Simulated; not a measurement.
# B2− (doublet): PBE, r2SCAN, PBE0, B3LYP, wB97M-V, B2PLYP, RPA-PBE over vertical spin and charge gaps, aug-cc-pVTZ, part 2 of 3

Gaussian basis; aug-cc-pVTZ, all electrons in the functionals, frozen cores in the correlation of double hybrids and RPA. The steps go on from the part before.

## Step 12: PBE0, charge 0, singlet

in.yaml

```yaml
crystal:
  periodic: [false, false, false]
  atoms:
    - {symbol: B, position_ang: [0.000000, 0.000000, 0.000000]}
    - {symbol: B, position_ang: [0.000000, 0.000000, 1.622200]}
basis:
  gaussian: {orbitals: aug-cc-pVTZ}
magnetization: {spin_polarized: true, initial_magnetization: 0}
hamiltonian: {xc: {name: PBE0}}
output: {orbitals: {seedname: orbitals}}
```

On the command line:

```
$ dft run in.yaml --threads 1 --pin off --events-out ev --progress --plain --max-ram 4096MiB --backend cpu
```

What it wrote (excerpt; [...] marks lines left out):

```text
Functional definition: PBE0
  name "PBE0"
  cite "Adamo & Barone, J. Chem. Phys. 110, 6158 (1999) doi:10.1063/1.478522"
  cite "Perdew, Burke & Ernzerhof, Phys. Rev. Lett. 77, 3865 (1996) doi:10.1103/PhysRevLett.77.3865"
  parent pbe
[...]
470 factors; their error is unknown
[...]
mean field -1342.74279431 eV, -49.3448875472 hartree, gradient 1.2e-5 eV, S^2 1.661773; 15 other end points of the search recorded, 0 dependent functions left out
reference -1342.74282435 eV, -49.3448886510 hartree; 5, 5 occupied and 87, 87 virtual orbitals, 470 factors
Total energy: -1342.74282435 eV, -49.3448886510 hartree
```

Wall time 8 s (1 thread of AMD EPYC 7R13, shared host).

From the report: ⟨S²⟩ of the determinant 1.662 (pure singlet: 0.00). The determinant is far from a pure spin state, so its energy mixes those of several spin states (harmless only where they are near-degenerate, as at dissociation).

From charge -1, doublet: +190.3 kJ/mol.

The fields below are evaluated on a grid from the run's orbitals.

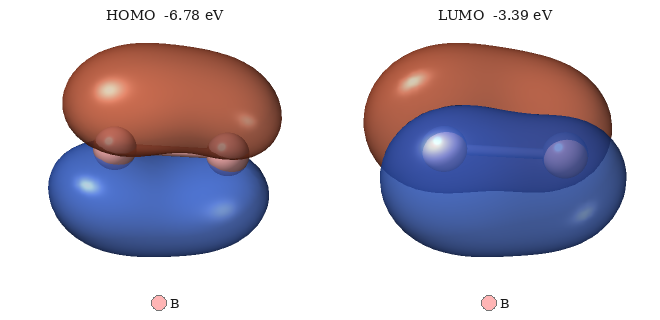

Frontier orbitals at PBE0/aug-cc-pVTZ (alpha spin); each surface holds 70 % of the orbital's density, blue and red mark the sign.

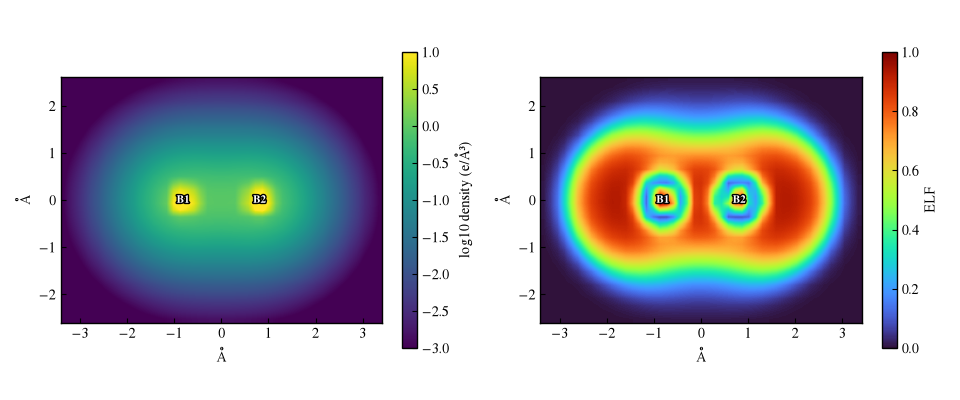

Density (left) and ELF (right) in a plane through or near 2 of the atoms.

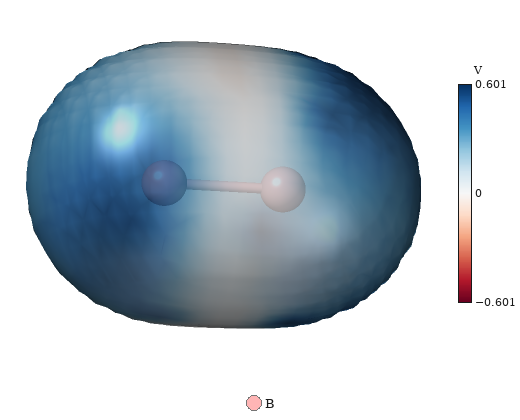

The potential that a unit positive charge feels on the 0.002 e/bohr³ surface, from -0.03 to 0.60 V.

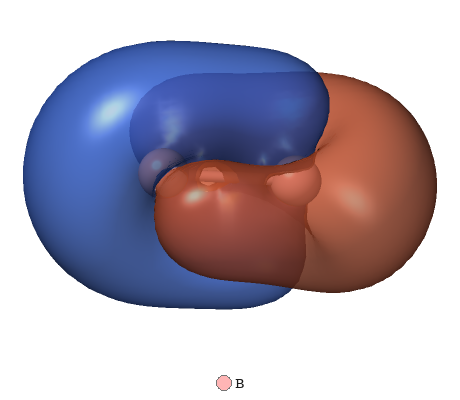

Spin density at ±0.02 e/Å³ (alpha excess blue, beta excess red).

## Step 13: PBE0, charge 0, triplet

in.yaml, as its differences from that of step 12:

```diff
@@ -7,3 +7,3 @@
   gaussian: {orbitals: aug-cc-pVTZ}
-magnetization: {spin_polarized: true, initial_magnetization: 0}
+magnetization: {spin_polarized: true, initial_magnetization: 2}
 hamiltonian: {xc: {name: PBE0}}
```

On the command line:

```
$ dft run in.yaml --threads 2 --pin off --events-out ev --progress --plain --max-ram 24576MiB --backend cuda --devices 0, --max-vram 18GiB
```

What it wrote (excerpt; [...] marks lines left out):

```text
Functional definition: PBE0
  name "PBE0"
  cite "Adamo & Barone, J. Chem. Phys. 110, 6158 (1999) doi:10.1063/1.478522"
  cite "Perdew, Burke & Ernzerhof, Phys. Rev. Lett. 77, 3865 (1996) doi:10.1103/PhysRevLett.77.3865"
  parent pbe
[...]
470 factors; their error is unknown
[...]
mean field -1342.96915492 eV, -49.3532061463 hartree, gradient 2.7e-5 eV, S^2 2.658595; 6 other end points of the search recorded, 0 dependent functions left out
reference -1342.96918577 eV, -49.3532072799 hartree; 6, 4 occupied and 86, 88 virtual orbitals, 470 factors
Total energy: -1342.96918577 eV, -49.3532072799 hartree
```

It took 14 s on 1 × H100 (card shared with other runs) with 2 threads of AMD EPYC 7R13, shared host; peak host memory 0.77 GiB.

From the report: ⟨S²⟩ of the determinant 2.659 (pure triplet: 2.00). The determinant is far from a pure spin state, so its energy mixes those of several spin states (harmless only where they are near-degenerate, as at dissociation).

From charge -1, doublet: +168.4 kJ/mol.

## Step 14: B3LYP, charge -1, doublet

in.yaml

```yaml
crystal:
  periodic: [false, false, false]
  atoms:
    - {symbol: B, position_ang: [0.000000, 0.000000, 0.000000]}
    - {symbol: B, position_ang: [0.000000, 0.000000, 1.622200]}
basis:
  gaussian: {orbitals: aug-cc-pVTZ}
total_charge: -1
magnetization: {spin_polarized: true, initial_magnetization: 1}
hamiltonian: {xc: {name: B3LYP}}
```

Launched as before.

What it wrote (excerpt; [...] marks lines left out):

```text
Functional definition: B3LYP
  name "B3LYP"
  cite "Stephens, Devlin, Chabalowski & Frisch, J. Phys. Chem. 98, 11623 (1994) doi:10.1021/j100096a001"
  cite "Becke, Phys. Rev. A 38, 3098 (1988) doi:10.1103/PhysRevA.38.3098"
  cite "Lee, Yang & Parr, Phys. Rev. B 37, 785 (1988) doi:10.1103/PhysRevB.37.785"
  cite "Vosko, Wilk & Nusair, Can. J. Phys. 58, 1200 (1980) doi:10.1139/p80-159"
[...]
470 factors; their error is unknown
[...]
mean field -1346.96140523 eV, -49.4999186388 hartree, gradient 3.7e-6 eV, S^2 1.801966; 18 other end points of the search recorded, 0 dependent functions left out
reference -1346.96157219 eV, -49.4999247746 hartree; 6, 5 occupied and 86, 87 virtual orbitals, 470 factors
Total energy: -1346.96157219 eV, -49.4999247746 hartree
```

It took 29 s on 1 × H100 (card shared with other runs) with 2 threads of AMD EPYC 7R13, shared host; peak host memory 0.78 GiB.

From the report: ⟨S²⟩ of the determinant 1.802 (pure doublet: 0.75). The determinant is far from a pure spin state, so its energy mixes those of several spin states (harmless only where they are near-degenerate, as at dissociation).

## Step 15: B3LYP, charge -1, quartet

in.yaml, as its differences from that of step 14:

```diff
@@ -8,3 +8,3 @@
 total_charge: -1
-magnetization: {spin_polarized: true, initial_magnetization: 1}
+magnetization: {spin_polarized: true, initial_magnetization: 3}
 hamiltonian: {xc: {name: B3LYP}}
```

Same command.

What it wrote (excerpt; [...] marks lines left out):

```text
Functional definition: B3LYP
  name "B3LYP"
  cite "Stephens, Devlin, Chabalowski & Frisch, J. Phys. Chem. 98, 11623 (1994) doi:10.1021/j100096a001"
  cite "Becke, Phys. Rev. A 38, 3098 (1988) doi:10.1103/PhysRevA.38.3098"
  cite "Lee, Yang & Parr, Phys. Rev. B 37, 785 (1988) doi:10.1103/PhysRevB.37.785"
  cite "Vosko, Wilk & Nusair, Can. J. Phys. 58, 1200 (1980) doi:10.1139/p80-159"
[...]
470 factors; their error is unknown
[...]
mean field -1347.17102551 eV, -49.5076220423 hartree, gradient 7.1e-6 eV, S^2 3.759479; 2 other end points of the search recorded, 0 dependent functions left out
reference -1347.17119270 eV, -49.5076281865 hartree; 7, 4 occupied and 85, 88 virtual orbitals, 470 factors
Total energy: -1347.17119270 eV, -49.5076281865 hartree
```

Run time: 15 s. Hardware: 1 × H100 (card shared with other runs) with 2 threads of AMD EPYC 7R13, shared host; peak host memory 0.77 GiB.

From the report: ⟨S²⟩ of the determinant 3.759 (pure quartet: 3.75).

From charge -1, doublet: -20.2 kJ/mol.

## Step 16: B3LYP, charge 0, singlet

in.yaml, as its differences from that of step 15:

```diff
@@ -7,4 +7,3 @@
   gaussian: {orbitals: aug-cc-pVTZ}
-total_charge: -1
-magnetization: {spin_polarized: true, initial_magnetization: 3}
+magnetization: {spin_polarized: true, initial_magnetization: 0}
 hamiltonian: {xc: {name: B3LYP}}
```

On the command line:

```
$ dft run in.yaml --threads 1 --pin off --events-out ev --progress --plain --max-ram 4096MiB --backend cpu
```

What it wrote (excerpt; [...] marks lines left out):

```text
Functional definition: B3LYP
  name "B3LYP"
  cite "Stephens, Devlin, Chabalowski & Frisch, J. Phys. Chem. 98, 11623 (1994) doi:10.1021/j100096a001"
  cite "Becke, Phys. Rev. A 38, 3098 (1988) doi:10.1103/PhysRevA.38.3098"
  cite "Lee, Yang & Parr, Phys. Rev. B 37, 785 (1988) doi:10.1103/PhysRevB.37.785"
  cite "Vosko, Wilk & Nusair, Can. J. Phys. 58, 1200 (1980) doi:10.1139/p80-159"
[...]
470 factors; their error is unknown
[...]
mean field -1344.89095790 eV, -49.4238311030 hartree, gradient 3.2e-6 eV, S^2 1.560842; 18 other end points of the search recorded, 0 dependent functions left out
reference -1344.89114899 eV, -49.4238381256 hartree; 5, 5 occupied and 87, 87 virtual orbitals, 470 factors
Total energy: -1344.89114899 eV, -49.4238381256 hartree
```

It took 15 s on 1 thread of AMD EPYC 7R13, shared host.

From the report: ⟨S²⟩ of the determinant 1.561 (pure singlet: 0.00). The determinant is far from a pure spin state, so its energy mixes those of several spin states (harmless only where they are near-degenerate, as at dissociation).

From charge -1, doublet: +199.8 kJ/mol.

## Step 17: B3LYP, charge 0, triplet

in.yaml, as its differences from that of step 16:

```diff
@@ -7,3 +7,3 @@
   gaussian: {orbitals: aug-cc-pVTZ}
-magnetization: {spin_polarized: true, initial_magnetization: 0}
+magnetization: {spin_polarized: true, initial_magnetization: 2}
 hamiltonian: {xc: {name: B3LYP}}
```

On the command line:

```
$ dft run in.yaml --threads 2 --pin off --events-out ev --progress --plain --max-ram 24576MiB --backend cuda --devices 0, --max-vram 18GiB
```

What it wrote (excerpt; [...] marks lines left out):

```text
Functional definition: B3LYP
  name "B3LYP"
  cite "Stephens, Devlin, Chabalowski & Frisch, J. Phys. Chem. 98, 11623 (1994) doi:10.1021/j100096a001"
  cite "Becke, Phys. Rev. A 38, 3098 (1988) doi:10.1103/PhysRevA.38.3098"
  cite "Lee, Yang & Parr, Phys. Rev. B 37, 785 (1988) doi:10.1103/PhysRevB.37.785"
  cite "Vosko, Wilk & Nusair, Can. J. Phys. 58, 1200 (1980) doi:10.1139/p80-159"
[...]
470 factors; their error is unknown
[...]
mean field -1345.05680302 eV, -49.4299257987 hartree, gradient 5.1e-6 eV, S^2 2.547389; 6 other end points of the search recorded, 0 dependent functions left out
reference -1345.05699256 eV, -49.4299327642 hartree; 6, 4 occupied and 86, 88 virtual orbitals, 470 factors
Total energy: -1345.05699256 eV, -49.4299327642 hartree
```

It took 11 s on 1 × H100 (card shared with other runs) with 2 threads of AMD EPYC 7R13, shared host; peak host memory 0.78 GiB.

From the report: ⟨S²⟩ of the determinant 2.547 (pure triplet: 2.00). The determinant is far from a pure spin state, so its energy mixes those of several spin states (harmless only where they are near-degenerate, as at dissociation).

From charge -1, doublet: +183.8 kJ/mol.

## Step 18: wB97M-V, charge -1, doublet

in.yaml

```yaml
crystal:
  periodic: [false, false, false]
  atoms:
    - {symbol: B, position_ang: [0.000000, 0.000000, 0.000000]}
    - {symbol: B, position_ang: [0.000000, 0.000000, 1.622200]}
basis:
  gaussian: {orbitals: aug-cc-pVTZ}
total_charge: -1
magnetization: {spin_polarized: true, initial_magnetization: 1}
hamiltonian: {xc: {name: wB97M-V}}
output: {orbitals: {seedname: orbitals}}
```

Launched as before.

What it wrote (excerpt; [...] marks lines left out):

```text
Functional definition: wB97M-V
  name "wB97M-V"
  cite "Mardirossian & Head-Gordon, J. Chem. Phys. 144, 214110 (2016) doi:10.1063/1.4952647"
  cite "Becke, J. Chem. Phys. 107, 8554 (1997) doi:10.1063/1.475007"
  cite "Vydrov & Van Voorhis, J. Chem. Phys. 133, 244103 (2010) doi:10.1063/1.3521275"
  # Of w^i u^j: cxij and so on, Table III.
[...]
  gx(w, u) = 1 - cx + cx01*u + cx10*w
[...]
      + integral(e_c_pw_mod_opposite_spin*gos(b97_w_opposite, b97_u_opposite)) + vv10(b, c)
470 factors; their error is unknown
202 factors; integrals over basis functions are off by at most 1.9e-5 eV
[...]
mean field -1345.77347653 eV, -49.4562630645 hartree, gradient 4.5e-6 eV, S^2 1.762336; 15 other end points of the search recorded, 0 dependent functions left out
reference -1345.77350757 eV, -49.4562642050 hartree; 6, 5 occupied and 86, 87 virtual orbitals, 470 factors
Total energy: -1345.77350757 eV, -49.4562642050 hartree
```

Run time: 17 s. Hardware: 1 × H100 (card shared with other runs) with 2 threads of AMD EPYC 7R13, shared host; peak host memory 0.81 GiB.

From the report: ⟨S²⟩ of the determinant 1.762 (pure doublet: 0.75). The determinant is far from a pure spin state, so its energy mixes those of several spin states (harmless only where they are near-degenerate, as at dissociation).

## Step 19: wB97M-V, charge -1, quartet

in.yaml, as its differences from that of step 18:

```diff
@@ -8,4 +8,4 @@
 total_charge: -1
-magnetization: {spin_polarized: true, initial_magnetization: 1}
+magnetization: {spin_polarized: true, initial_magnetization: 3}
 hamiltonian: {xc: {name: wB97M-V}}
-output: {orbitals: {seedname: orbitals}}
+output: {forces: true, orbitals: {seedname: orbitals}}
```

Launched as before.

What it wrote:

```text
Functional definition: wB97M-V
  name "wB97M-V"
  cite "Mardirossian & Head-Gordon, J. Chem. Phys. 144, 214110 (2016) doi:10.1063/1.4952647"
  cite "Becke, J. Chem. Phys. 107, 8554 (1997) doi:10.1063/1.475007"
  cite "Vydrov & Van Voorhis, J. Chem. Phys. 133, 244103 (2010) doi:10.1063/1.3521275"
  # Of w^i u^j: cxij and so on, Table III.
  parameter omega = 0.3/bohr
  parameter cx = 0.15
  parameter cx01 = 1.007
  parameter cx10 = 0.259
  parameter css00 = 0.443
  parameter css04 = -1.437
  parameter css10 = -4.535
  parameter css20 = -3.390
  parameter css43 = 4.278
  parameter cos00 = 1.000
  parameter cos10 = 1.358
  parameter cos20 = 2.924
  parameter cos21 = -8.812
  parameter cos60 = -1.390
  parameter cos61 = 9.142
  parameter b = 6.0
  parameter c = 0.01
  gx(w, u) = 1 - cx + cx01*u + cx10*w
  gss(w, u) = css00 + css04*u^4 + css10*w + css20*w^2 + css43*w^4*u^3
  gos(w, u) = cos00 + cos10*w + (cos20 + cos21*u)*w^2 + (cos60 + cos61*u)*w^6
  exchange = spin_sum(e_x_unif_sr(omega)*gx(b97_w, b97_u_x)) + cx*exact_x_sr(omega) + exact_x_lr(omega)
  correlation = spin_sum(e_c_pw_mod_same_spin*gss(b97_w, b97_u_same))
      + integral(e_c_pw_mod_opposite_spin*gos(b97_w_opposite, b97_u_opposite)) + vv10(b, c)
470 factors; their error is unknown
202 factors; integrals over basis functions are off by at most 1.9e-5 eV
mean field evaluation 1: about -1345.7991 eV, gradient 5.3e0 eV
mean field evaluation 2: about -1346.2671 eV, gradient 2.5e0 eV
mean field evaluation 4: about -1346.3424 eV, gradient 1.3e-1 eV
mean field evaluation 8: about -1346.3399 eV, gradient 1.8e-2 eV
mean field evaluation 16: about -1346.3399 eV, gradient 5.2e-5 eV
mean field -1346.33991802 eV, -49.4770794054 hartree, gradient 6.1e-6 eV, S^2 3.755563; 1 other end points of the search recorded, 0 dependent functions left out
the calculation of the forces begins
reference -1346.33995234 eV, -49.4770806665 hartree; 7, 4 occupied and 85, 88 virtual orbitals, 470 factors
Total energy: -1346.33995234 eV, -49.4770806665 hartree
Atom 0 at     0.000000     0.000000     0.000000 Å, force    -0.000000     0.000000     0.116626 eV/Å
Atom 1 at     0.000000     0.000000     1.622200 Å, force     0.000000    -0.000000    -0.116626 eV/Å
Dipole moment:    -0.000000     0.000000    -0.000000 e Å
```

Wall time 27 s (1 × H100 (card shared with other runs) with 2 threads of AMD EPYC 7R13, shared host); peak host memory 0.8 GiB.

From the report: ⟨S²⟩ of the determinant 3.756 (pure quartet: 3.75).

From charge -1, doublet: -54.7 kJ/mol.

## Step 20: wB97M-V, charge 0, singlet

in.yaml

```yaml
crystal:
  periodic: [false, false, false]
  atoms:
    - {symbol: B, position_ang: [0.000000, 0.000000, 0.000000]}
    - {symbol: B, position_ang: [0.000000, 0.000000, 1.622200]}
basis:
  gaussian: {orbitals: aug-cc-pVTZ}
magnetization: {spin_polarized: true, initial_magnetization: 0}
hamiltonian: {xc: {name: wB97M-V}}
output: {orbitals: {seedname: orbitals}}
```

On the command line:

```
$ dft run in.yaml --threads 1 --pin off --events-out ev --progress --plain --max-ram 4096MiB --backend cpu
```

What it wrote (excerpt; [...] marks lines left out):

```text
Functional definition: wB97M-V
  name "wB97M-V"
  cite "Mardirossian & Head-Gordon, J. Chem. Phys. 144, 214110 (2016) doi:10.1063/1.4952647"
  cite "Becke, J. Chem. Phys. 107, 8554 (1997) doi:10.1063/1.475007"
  cite "Vydrov & Van Voorhis, J. Chem. Phys. 133, 244103 (2010) doi:10.1063/1.3521275"
  # Of w^i u^j: cxij and so on, Table III.
[...]
  gx(w, u) = 1 - cx + cx01*u + cx10*w
[...]
      + integral(e_c_pw_mod_opposite_spin*gos(b97_w_opposite, b97_u_opposite)) + vv10(b, c)
470 factors; their error is unknown
202 factors; integrals over basis functions are off by at most 1.9e-5 eV
[...]
mean field -1343.67348892 eV, -49.3790899434 hartree, gradient 1.1e-6 eV, S^2 1.591029; 12 other end points of the search recorded, 0 dependent functions left out
reference -1343.67353962 eV, -49.3790918065 hartree; 5, 5 occupied and 87, 87 virtual orbitals, 470 factors
Total energy: -1343.67353962 eV, -49.3790918065 hartree
```

Wall time 41 s (1 thread of AMD EPYC 7R13, shared host); peak memory 0.26 GiB.

From the report: ⟨S²⟩ of the determinant 1.591 (pure singlet: 0.00). The determinant is far from a pure spin state, so its energy mixes those of several spin states (harmless only where they are near-degenerate, as at dissociation).

From charge -1, doublet: +202.6 kJ/mol.

## Step 21: wB97M-V, charge 0, triplet

in.yaml, as its differences from that of step 20:

```diff
@@ -7,3 +7,3 @@
   gaussian: {orbitals: aug-cc-pVTZ}
-magnetization: {spin_polarized: true, initial_magnetization: 0}
+magnetization: {spin_polarized: true, initial_magnetization: 2}
 hamiltonian: {xc: {name: wB97M-V}}
```

On the command line:

```
$ dft run in.yaml --threads 2 --pin off --events-out ev --progress --plain --max-ram 24576MiB --backend cuda --devices 0, --max-vram 18GiB
```

What it wrote (excerpt; [...] marks lines left out):

```text
Functional definition: wB97M-V
  name "wB97M-V"
  cite "Mardirossian & Head-Gordon, J. Chem. Phys. 144, 214110 (2016) doi:10.1063/1.4952647"
  cite "Becke, J. Chem. Phys. 107, 8554 (1997) doi:10.1063/1.475007"
  cite "Vydrov & Van Voorhis, J. Chem. Phys. 133, 244103 (2010) doi:10.1063/1.3521275"
  # Of w^i u^j: cxij and so on, Table III.
[...]
  gx(w, u) = 1 - cx + cx01*u + cx10*w
[...]
      + integral(e_c_pw_mod_opposite_spin*gos(b97_w_opposite, b97_u_opposite)) + vv10(b, c)
470 factors; their error is unknown
202 factors; integrals over basis functions are off by at most 1.9e-5 eV
[...]
mean field -1344.09599447 eV, -49.3946167359 hartree, gradient 1.5e-5 eV, S^2 2.535724; 8 other end points of the search recorded, 0 dependent functions left out
reference -1344.09604291 eV, -49.3946185158 hartree; 6, 4 occupied and 86, 88 virtual orbitals, 470 factors
Total energy: -1344.09604291 eV, -49.3946185158 hartree
```

Run time: 16 s. Hardware: 1 × H100 (card shared with other runs) with 2 threads of AMD EPYC 7R13, shared host; peak host memory 0.81 GiB.

From the report: ⟨S²⟩ of the determinant 2.536 (pure triplet: 2.00). The determinant is far from a pure spin state, so its energy mixes those of several spin states (harmless only where they are near-degenerate, as at dissociation).

From charge -1, doublet: +161.9 kJ/mol.

(Part 2 of 3 ends here.)
